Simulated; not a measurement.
# K2RbCoF6 (Fm-3m): G0W0 against the exchange fraction of its start

Aim: G0W0 for K2RbCoF6 (Fm-3m) as the exact-exchange fraction of the start is raised.

Method: G0W0 on a series of starts, plane waves, PAW.

In doubt: one-shot GW on d or f shells is unsure, so the values of those runs are not to be relied on.

### Step 1. The starting structure

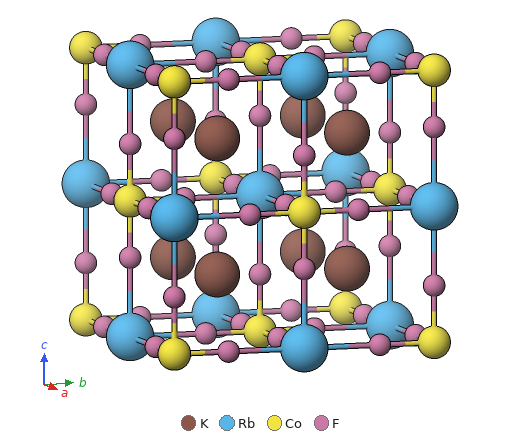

The cell as given, slightly off an axis (potassium brown, rubidium blue, cobalt yellow, fluorine pink). This picture shows the conventional cell, with its axes. Some periodic images of atoms are drawn too.

The cell and positions are those that the Materials Project relaxed with its own functionals (PBE, PBE+U or r2SCAN), kept fixed.

### Step 2. Start PBE

Now the one-shot GW correction: screening in the RPA, then the self-energy of the levels asked for. This step takes PAW set soft_1 files.

This step: G0W0 on PBE, plane waves, PAW; PAW set soft_1.

Contents of input.yaml:

```yaml
crystal:
  lattice:
    - [0.0, 4.4773684629, 4.4773684629]
    - [4.4773684629, 0.0, 4.4773684629]
    - [4.4773684629, 4.4773684629, 0.0]
  atoms:
    - { symbol: K, position: [0.75, 0.75, 0.75] }
    - { symbol: K, position: [0.25, 0.25, 0.25] }
    - { symbol: Rb, position: [0.5, 0.5, 0.5] }
    - { symbol: Co, position: [0.0, 0.0, 0.0] }
    - { symbol: F, position: [0.791258, 0.208742, 0.208742] }
    - { symbol: F, position: [0.208742, 0.208742, 0.791258] }
    - { symbol: F, position: [0.208742, 0.791258, 0.791258] }
    - { symbol: F, position: [0.208742, 0.791258, 0.208742] }
    - { symbol: F, position: [0.791258, 0.208742, 0.791258] }
    - { symbol: F, position: [0.791258, 0.791258, 0.208742] }
kpoints:
  mp_grid: { grid: [2, 2, 2] }
hamiltonian:
  xc: pbe
  pseudopotentials: { kind: paw, paw: { folder: soft_1 } }
scf:
  occupations: { method: fixed }
gw:
  n_empty_bands: 748
  ecut_chi: 150.0
  qp_bands: [v3, c3]
  qp_kpoints: band_edges
  screening: { model: contour_deformation }
```

Launch:

```console
dft run input.yaml --threads 2 --pin off --max-ram 92160MiB --backend cuda --events-out ev --progress --plain --runs-dir out --devices 1 --max-vram 13GiB
```

Numbers of over 12 decimals in the logs are rounded to 6 here.

The log of the run:

```text
GPUs: using 1 of 1 available (devices: 1).
Engine: dft, x86_64-unknown-linux-gnu
Pseudopotentials: kind: paw
Pseudopotential: K, paw, valence charge 9, recommended cutoff 420 eV (normal), soft_1/K.paw
Pseudopotential: Rb, paw, valence charge 9, recommended cutoff 420 eV (normal), soft_1/Rb.paw
Pseudopotential: Co, paw, valence charge 17, recommended cutoff 420 eV (normal), soft_1/Co.paw
Pseudopotential: F, paw, valence charge 7, recommended cutoff 420 eV (normal), soft_1/F.paw
Functional definition: PBE
  parameter kappa = 0.804
  parameter beta = 0.066725
  exchange = pbe_x(kappa = kappa, mu = beta*pi^2/3)
  correlation = pbe_c(beta = beta)
device memory: the entry about to start is reckoned to put 2.6 GiB on a device that reports 48.2 GiB free (of which the cap on the GPU budget leaves the run 13.0 GiB)
GPU FFT provider: cuFFT
GPU libraries: cuBLAS 13.8.2, cuFFT 12.4.0, cuSOLVER 12.3.4
Crystal: 10 atoms, lattice volume = 179.514 Å³
Basis set: ecut = 420 eV, 3479 PW (Γ)
Bands: 53, of which v1, the nominal top of the filled ones, is band 43 counted from 1 (42 counted from 0)
Symmetry: 48 space group operations
Space group: Fm-3m (ITA 225), of the structure as read, at distance tolerance 5.6e-5 Å
k-points: 3 of 8
Non-local potential: K, projectors of the file, l = 0: 3, l = 1: 2, l = 2: 2
Non-local potential: Rb, projectors of the file, l = 0: 3, l = 1: 2, l = 2: 2
Non-local potential: Co, projectors of the file, l = 0: 3, l = 1: 2, l = 2: 3, l = 3: 1
Non-local potential: F, projectors of the file, l = 0: 2, l = 1: 2, l = 2: 1
PAW form: soft (Blöchl's): semilocal exchange-correlation on the pseudo side does not see the compensation charge
PAW one-centre angular grid: K, 110 points (default); XC on 64 Gauss nodes
PAW one-centre angular grid: Rb, 110 points (default); XC on 64 Gauss nodes
PAW one-centre angular grid: Co, 590 points (default); XC on 64 Gauss nodes
PAW one-centre angular grid: F, 110 points (default); XC on 64 Gauss nodes
Initial density: superposition of atomic densities (chi_scale 0.1, normalization cell, long waves kept (reshape's long-wave potential 0.03 eV rms))
Initial wavefunctions: pseudopotential atomic-orbital guess
GPU buffer pool allocated for 91125 grid points (all kernels)
GPU transforms: local potential and band sums: pruned to the plane-wave sphere, on 45×45×45
Functional: x = pbe(κ = 0.804, μ = 0.219515), c = pbe(β = 0.066725)
SCF iter   1: F=—  HF=-16349.572209 eV  |F-HF|=—  |Δ(HF+E_count)|=         —  Δρ=3.23e-1  dr2=1.49e2  ethr=3.10e-3  ⟨swp⟩=4.0  Hψ=520  notcnv=0  defer=22
preconditioner: auto → Resta (q_TF=auto, 2.413 Å⁻¹)  ε∞=4.2  [insulator: Δε(μ)=0.021 eV  Ē_g=13.176 eV  n_scr=50 (ndim 8)  ℏωp=23.5 eV  f_vac=0.031  ε∞_Penn≈4.2]
SCF iter   2: F=—  HF=-16376.894662 eV  |F-HF|=—  |Δ(HF+E_count)|=    2.73e1  Δρ=5.75e-1  dr2=5.81e2  ethr=3.10e-3  ⟨swp⟩=5.0  Hψ=537  notcnv=0  defer=14  recentre
SCF iter   3: F=—  HF=-16328.824485 eV  |F-HF|=—  |Δ(HF+E_count)|=    4.81e1  Δρ=7.75e-2  dr2=9.70e0  ethr=3.10e-3  ⟨swp⟩=3.0  Hψ=458  notcnv=0  defer=22
SCF iter   4: F=—  HF=-16327.185989 eV  |F-HF|=—  |Δ(HF+E_count)|=    1.64e0  Δρ=3.27e-2  dr2=1.63e0  ethr=3.10e-3  ⟨swp⟩=2.0  Hψ=274  notcnv=0  defer=24
SCF iter   5: F=—  HF=-16326.821908 eV  |F-HF|=—  |Δ(HF+E_count)|=   3.64e-1  Δρ=1.66e-2  dr2=3.61e-1  ethr=1.89e-3  ⟨swp⟩=2.0  Hψ=306  notcnv=0  defer=24
SCF iter   6: F=—  HF=-16326.818850 eV  |F-HF|=—  |Δ(HF+E_count)|=   3.06e-3  Δρ=4.80e-3  dr2=5.05e-2  ethr=4.20e-4  ⟨swp⟩=2.0  Hψ=198  notcnv=0  defer=24
SCF iter   7: F=—  HF=-16326.820441 eV  |F-HF|=—  |Δ(HF+E_count)|=   1.59e-3  Δρ=2.96e-3  dr2=1.81e-2  ethr=5.88e-5  ⟨swp⟩=2.7  Hψ=191  notcnv=0  defer=24
SCF iter   8: F=—  HF=-16326.818288 eV  |F-HF|=—  |Δ(HF+E_count)|=   2.15e-3  Δρ=1.02e-3  dr2=2.66e-3  ethr=2.10e-5  ⟨swp⟩=2.0  Hψ=158  notcnv=0  defer=24
[...]
SCF 1 converged in 13 iterations: F = -16326.817388 eV  dr2 = 4.33e-8
[...]
device memory: the entry about to start is reckoned to put 3.2 GiB on a device that reports 47.8 GiB free (of which the cap on the GPU budget leaves the run 13.0 GiB)
NSCF: frozen V_eff on 3 k-points
[...]
device memory: the entry about to start is reckoned to put 4.3 GiB on a device that reports 47.8 GiB free (of which the cap on the GPU budget leaves the run 13.0 GiB)
NSCF: frozen V_eff on 3 k-points
G₀W₀ screening: q 1/3
[... further progress lines ...]
device memory: the entry about to start is reckoned to put 1.1 GiB on a device that reports 47.7 GiB free (of which the cap on the GPU budget leaves the run 13.0 GiB)
NSCF: frozen V_eff on 1 k-points
device memory: the entry about to start is reckoned to put 1.1 GiB on a device that reports 47.7 GiB free (of which the cap on the GPU budget leaves the run 13.0 GiB)
NSCF: frozen V_eff on 1 k-points
SCF converged after 13 iterations
Free energy (F): -16326.817388 eV
Harris-Foulkes:  -16326.817388 eV  (|F-HF|=2.74e-8)
Internal energy: -16326.817388 eV  (E = F + TS)
E sigma→0 (E₀):  -16326.817388 eV
Fermi energy:    3.875347 eV
--- Per-component energies (eV) ---
  E_band       = -986.709158
  E_kinetic    = 2164.063882
  E_local      = -11191.032128  (includes V_loc(G=0)·N_el)
  E_nonlocal   = 1167.884410
  E_hartree    = 4562.619978
  E_xc         = -950.101768
  E_vxc        = -1172.184480  (∫ρ·V_xc dr)
  E_paw        = -6982.522163  (= ΣΔE_a)
  E_vpaw       = -1080.667634  (= ΣTr[D̂ρ^β])
  E_aug_tail   = 0.004105  (compensation charges beyond the density's cutoff)
  E_ewald      = -5097.733704
  E_smearing   = -0.000000  (= −TS)
  E_closure    = 0.000000  (closes the sum)
  Σ components = -16326.817388   (vs F -16326.817388, Δ=0.00e0)
--- Band table (eV) ---
  k-point 0: bands = [... 39 lower, 1.3343, 3.7889, 3.7889, 3.7889, 5.5000, 5.5000, 7.4958, 10.4743, ... 6 higher]
  k-point 1: bands = [... 39 lower, 1.2689, 3.8220, 3.8415, 3.8415, 5.6531, 5.6531, 9.2916, 9.5115, ... 6 higher]
  k-point 2: bands = [... 39 lower, 1.3262, 3.7612, 3.8753, 3.8753, 5.4413, 5.5086, 9.5673, 10.1020, ... 6 higher]
--- G₀W₀: contour deformation, 7 samples at zero and on the imaginary axis and 2 off it, 8 q-points, 748 empty bands' worth ---
  eigenvalues of the whole cell's RPA ε∞ on this k-mesh (on a slab, of 1 + 4πα/V) = 2.1788, 2.1788, 2.1788; static W/v taken at q = 0 is 0.458978
  bands read: the sum over 791 bands ends inside a degenerate multiplet in 2 slots, whose members it reads at an even weight; the widest, k=0: bands 791 to 793 (counted from 1) at 1/3 each
  gw.qp_kpoints: band_edges: 3 of 3 stored k-points solved, in 1 pass; an edge of the gap read off the rows below is read off those points alone
  `?` marks the rows in doubt; gw_qp.tsv's column doubts and the gw_qp event give each row's grounds
    ik  band        ε_KS         Σx   Σc(E_QP)       V_xc       Z   E_QP_lin       E_QP  E_QP is
     0    41      3.7889   -41.8966     8.1141   -32.7000  0.6959     2.6519     2.7064  root
     0    42      3.7889   -41.8966     8.1141   -32.7000  0.6959     2.6519     2.7064  root
     0    43      3.7889   -41.8966     8.1141   -32.7000  0.6959     2.6519     2.7064  root
     0    44      5.5000   -23.7460    -6.2495   -32.3793  0.7233     7.9871     7.8837  root ?
     0    45      5.5000   -23.7460    -6.2495   -32.3793  0.7233     7.9871     7.8837  root ?
     0    46      7.4958    -4.6329    -3.1493    -8.6768  0.8720     8.3975     8.3904  root
     1    41      3.8220   -42.0231     8.1153   -32.8235  0.6967     2.6859     2.7378  root
     1    42      3.8415   -42.1306     8.1253   -32.9174  0.6971     2.7028     2.7536  root
     1    43      3.8415   -42.1306     8.1253   -32.9174  0.6971     2.7028     2.7536  root
     1    44      5.6531   -24.1946    -6.1657   -32.7318  0.7210     8.1300     8.0246  root ?
     1    45      5.6531   -24.1946    -6.1657   -32.7318  0.7210     8.1300     8.0246  root ?
     1    46      9.2916    -6.0596    -3.0713   -10.1971  0.8574    10.3703    10.3578  root
     2    41      3.7612   -41.7606     8.1098   -32.5764  0.6951     2.6308     2.6868  root
     2    42      3.8753   -42.2564     8.1250   -33.0412  0.6979     2.7366     2.7852  root
     2    43      3.8753   -42.2564     8.1250   -33.0412  0.6979     2.7366     2.7852  root
     2    44      5.4413   -23.3399    -6.2383   -31.9380  0.7260     7.9002     7.8011  root
     2    45      5.5086   -23.8277    -6.2598   -32.4750  0.7228     8.0002     7.8961  root ?
     2    46      9.5673    -5.9655    -3.0440   -10.1705  0.8587    10.7426    10.7283  root
```

The job ended after 10 s (1 × NVIDIA H100 80GB HBM3 (shared by 6 runs) with 2 threads of AMD EPYC 7R13 (Zen 3), shared host; peak memory 1.6 GiB).

Numbers from this step:

| Quantity | Value |
| --- | --- |
| bands summed | 791 |
| RPA ε∞ on this mesh (eigenvalues) | 2.179, 2.179, 2.179 |
| plane waves in the screening matrix | 725 |
| q-points in the mesh | 8 |
| G0W0 gap on the mesh | 5.016 eV |
| k of the valence top | 0, -0.5, -0.5 |
| k of the conduction bottom | 0, -0.5, -0.5 |
| starting gap on the mesh | 1.566 eV |
| Z at the valence top | 0.6979 |
| Z at the conduction bottom | 0.7260 |
| least direct G0W0 gap on the computed points | 5.016 eV |

The gap on the mesh goes from 1.57 eV to 5.02 eV, a correction of +3.45 eV. Between the two edge states, bare exchange in place of the xc potential would open the gap by 17.81 eV, and correlation takes back 14.36 eV.

### Step 3. Start PBE with 10 % screened exact exchange

The share of exact exchange in the start is moved, to follow start and result together. These starts are built on PBE, whatever the semilocal base run was.

This step: G0W0 on PBE with a share 0.1 of screened exact exchange (omega 0.2078 1/A), plane waves, PAW; PAW set soft_1.

Changes to input.yaml since step 2:

```diff
@@ -19,3 +19,6 @@
 hamiltonian:
-  xc: pbe
+  xc:
+    exchange: pbe
+    correlation: pbe
+    exx: { coeff: 0.1, omega: 0.2078 }
   pseudopotentials: { kind: paw, paw: { folder: soft_1 } }
```

The log of the run:

```text
GPUs: using 1 of 1 available (devices: 1).
[...]
davidson cushion auto → on  (no smearing: the cushion is to keep the highest requested band from converging to the state above it; pin scf.eigensolver.cushion to override)
[...]
GPU FFT provider: cuFFT
GPU libraries: cuBLAS 13.8.2, cuFFT 12.4.0, cuSOLVER 12.3.4
Crystal: 10 atoms, lattice volume = 179.514 Å³
Basis set: ecut = 420 eV, 3479 PW (Γ)
Bands: 53, of which v1, the nominal top of the filled ones, is band 43 counted from 1 (42 counted from 0)
Symmetry: 48 space group operations
[...]
k-points: 3 of 8
[...]
GPU buffer pool allocated for 91125 grid points (all kernels)
[...]
SCF iter   1: F=—  HF=-16349.334414 eV  |F-HF|=—  |Δ(HF+E_count)|=         —  Δρ=3.22e-1  dr2=1.48e2  ethr=1.00e-1  ⟨swp⟩=8.0  Hψ=545  notcnv=0
[...]
0    41      2.6015   -41.8365     7.5853   -33.4877  0.7303     1.8269     1.8380  root
     0    42      2.6015   -41.8365     7.5853   -33.4877  0.7303     1.8269     1.8380  root
     0    43      2.6015   -41.8365     7.5853   -33.4877  0.7303     1.8269     1.8380  root
     0    44      5.8230   -23.3210    -6.2004   -31.7596  0.7472     8.1396     8.0613  root
     0    45      5.8230   -23.3210    -6.2004   -31.7596  0.7472     8.1396     8.0613  root
     0    46      7.6655    -4.5225    -3.0193    -8.4184  0.8853     8.5473     8.5421  root
     1    41      2.6360   -41.9222     7.5832   -33.5760  0.7308     1.8620     1.8730  root
     1    42      2.6568   -41.9979     7.5886   -33.6437  0.7311     1.8802     1.8912  root
[...]
2    43      2.6938   -42.0891     7.5859   -33.7368  0.7316     1.9166     1.9275  root
     2    44      5.7615   -22.8923    -6.1807   -31.2840  0.7500     8.0473     7.9725  root
     2    45      5.8324   -23.4086    -6.2122   -31.8631  0.7466     8.1536     8.0747  root
     2    46      9.7547    -5.7366    -2.9108    -9.7690  0.8745    10.8864    10.8763  root
[key lines of the parts left out:]
Free energy (F): -16327.566386 eV
Fermi energy:    2.693806 eV
```

Wall time 39 s (1 × NVIDIA H100 80GB HBM3 (shared by 6 runs) with 2 threads); peak memory 1.7 GiB; 45 s of CPU time.

This step gave:

```
bands summed                                 : 791
RPA ε∞ on this mesh (eigenvalues)            : 2.043, 2.043, 2.043
plane waves in the screening matrix          : 725
q-points in the mesh                         : 8
G0W0 gap on the mesh                         : 6.045 eV
k of the valence top                         : 0, -0.5, -0.5
k of the conduction bottom                   : 0, -0.5, -0.5
starting gap on the mesh                     : 3.068 eV
Z at the valence top                         : 0.7316
Z at the conduction bottom                   : 0.7500
least direct G0W0 gap on the computed points : 6.045 eV
```

Against the run with 2×2×2 mesh, 748 empty bands, screening to 150 eV, PAW set soft_1 files on PBE, the gap moves by +1.03 eV, while the start moved by +1.50 eV.

### Step 4. Start PBE with 30 % screened exact exchange

This step: G0W0 on PBE with a share 0.3 of screened exact exchange (omega 0.2078 1/A), plane waves, PAW; PAW set soft_1.

Changes to input.yaml since step 3:

```diff
@@ -22,3 +22,3 @@
     correlation: pbe
-    exx: { coeff: 0.1, omega: 0.2078 }
+    exx: { coeff: 0.3, omega: 0.2078 }
   pseudopotentials: { kind: paw, paw: { folder: soft_1 } }
```

The log of the run:

```text
GPUs: using 1 of 1 available (devices: 1).
[...]
GPU FFT provider: cuFFT
GPU libraries: cuBLAS 13.8.2, cuFFT 12.4.0, cuSOLVER 12.3.4
Crystal: 10 atoms, lattice volume = 179.514 Å³
Basis set: ecut = 420 eV, 3479 PW (Γ)
Bands: 53, of which v1, the nominal top of the filled ones, is band 43 counted from 1 (42 counted from 0)
Symmetry: 48 space group operations
[...]
k-points: 3 of 8
[...]
1    41      0.2635   -40.8463     6.5359   -34.3348  0.7793     0.2879     0.2879  root
     1    42      0.2897   -40.8771     6.5339   -34.3631  0.7796     0.3097     0.3097  root
[...]
2    43      0.3368   -40.9095     6.5245   -34.4007  0.7801     0.3526     0.3526  root
     2    44      6.5223   -21.9497    -6.0165   -29.7026  0.7867     8.2900     8.2586  root
     2    45      6.6021   -22.5434    -6.0693   -30.3841  0.7830     8.4070     8.3735  root
     2    46     10.1300    -5.3300    -2.6775    -9.0134  0.8987    11.1408    11.1360  root
[key lines of the parts left out:]
Free energy (F): -16329.508655 eV
Fermi energy:    0.336846 eV
```

The job ended after 44 s (1 × NVIDIA H100 80GB HBM3 (shared by 6 runs) with 2 threads; peak memory 1.7 GiB).

This step gave:

```
bands summed                                 : 791
RPA ε∞ on this mesh (eigenvalues)            : 1.844, 1.844, 1.844
plane waves in the screening matrix          : 725
G0W0 gap on the mesh                         : 7.906 eV
k of the valence top                         : 0, -0.5, -0.5
k of the conduction bottom                   : 0, -0.5, -0.5
starting gap on the mesh                     : 6.185 eV
least direct G0W0 gap on the computed points : 7.906 eV
```

Against the run with 2×2×2 mesh, 748 empty bands, screening to 150 eV, PAW set soft_1 files on PBE with 10 % screened exact exchange, the gap moves by +1.86 eV, while the start moved by +3.12 eV.

### Step 5. Start PBE with 35 % screened exact exchange

This step: G0W0 on PBE with a share 0.35 of screened exact exchange (omega 0.2078 1/A), plane waves, PAW; PAW set soft_1.

Changes to input.yaml since step 4:

```diff
@@ -22,3 +22,3 @@
     correlation: pbe
-    exx: { coeff: 0.3, omega: 0.2078 }
+    exx: { coeff: 0.35, omega: 0.2078 }
   pseudopotentials: { kind: paw, paw: { folder: soft_1 } }
```

The log of the run:

```text
GPUs: using 1 of 1 available (devices: 1).
[...]
GPU FFT provider: cuFFT
GPU libraries: cuBLAS 13.8.2, cuFFT 12.4.0, cuSOLVER 12.3.4
Crystal: 10 atoms, lattice volume = 179.514 Å³
Basis set: ecut = 420 eV, 3479 PW (Γ)
Bands: 53, of which v1, the nominal top of the filled ones, is band 43 counted from 1 (42 counted from 0)
Symmetry: 48 space group operations
[...]
k-points: 3 of 8
[...]
1    41     -0.3124   -40.3536     6.2575   -34.3169  0.7904    -0.0920    -0.0916  root
     1    42     -0.2843   -40.3778     6.2548   -34.3390  0.7906    -0.0687    -0.0682  root
[...]
2    43     -0.2341   -40.4016     6.2453   -34.3678  0.7911    -0.0230    -0.0226  root
     2    44      6.7398   -21.7038    -5.9609   -29.2476  0.7949     8.3466     8.3227  root
     2    45      6.8225   -22.3242    -6.0198   -29.9619  0.7911     8.4660     8.4403  root
     2    46     10.2242    -5.2376    -2.6247    -8.8331  0.9037    11.1990    11.1949  root
[key lines of the parts left out:]
Free energy (F): -16330.082513 eV
Fermi energy:    -0.234112 eV
```

Run time: 44 s. Hardware: 1 × NVIDIA H100 80GB HBM3 (shared by 6 runs) with 2 threads; peak memory 1.7 GiB.

This step gave:

```yaml
bands_summed: 791
rpa_eps_infinity_on_this_mesh_eigenvalues: 1.805, 1.805, 1.805
plane_waves_in_the_screening_matrix: 725
g0w0_gap_on_the_mesh: 8.345 eV
k_of_the_valence_top: 0, -0.5, -0.5
k_of_the_conduction_bottom: 0, -0.5, -0.5
starting_gap_on_the_mesh: 6.974 eV
least_direct_g0w0_gap_on_the_computed_points: 8.345 eV
```

Against the run with 2×2×2 mesh, 748 empty bands, screening to 150 eV, PAW set soft_1 files on PBE with 30 % screened exact exchange, the gap moves by +0.44 eV, while the start moved by +0.79 eV.

(Part 1 of 2 ends here.)

[Paths, hosts, dates, memory and timing lines, banners, echoed tables and standing remarks are left out of the program output.]

[Logs are printed without paths, hosts, clocks, repeated set-up lines and the standing remarks that a program may print on its own settings, such as how far it seeks lower states.]

[Runs of the session that timed out or met a known fault of the program may be left out.]

[Cells called generated may have been cut or substituted from an entry of the Crystallography Open Database or the Materials Project.]

[Hosts, paths, dates, database ids (printed as entryN), source tags and the programs' standing remarks are cut or masked in the printed files.]
